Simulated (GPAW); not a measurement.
# Band structure of WS₂

Tungstenite (WS₂) (space group R3m, No. 160); a = 3.158 Å and c = 18.490 Å. These bands were calculated in GPAW with the LDA functional (a plane-wave cutoff of 450 eV). Dots are the computed points. Zero is the top of the valence band.

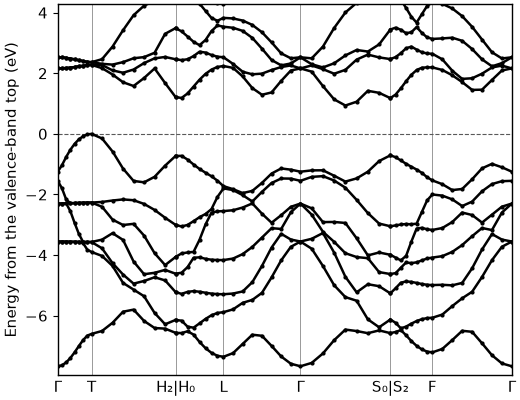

## Questions

1. Where on the path is the highest filled state?
2. Where is the bottom of the conduction band?
3. Is the gap on this path direct, and how large is it?

## Answers

1. At T.
2. Between Γ and S₀ (about 50 % of the way from Γ).
3. Indirect, 0.94 eV; the smallest vertical gap is 1.89 eV.

LDA as a rule gives too small a gap, so the measured one is probably larger. Spin–orbit coupling is left out; with W in the crystal it would split and shift some of these bands, gaps included.

Measured cost of this study's runs, whether or not they are used above (GPAW, LDA, WS2, 3 atoms, cutoff 450 eV), all on 4 MPI ranks of Arm Neoverse V2, shared host:

| run | k-mesh | wall time |
| --- | --- | --- |
| SCF | 8×8×8 | 16 s |
| bands | – | 12 s |

Each time is that of one step. Some steps read the files of earlier runs, which need not all be listed here.
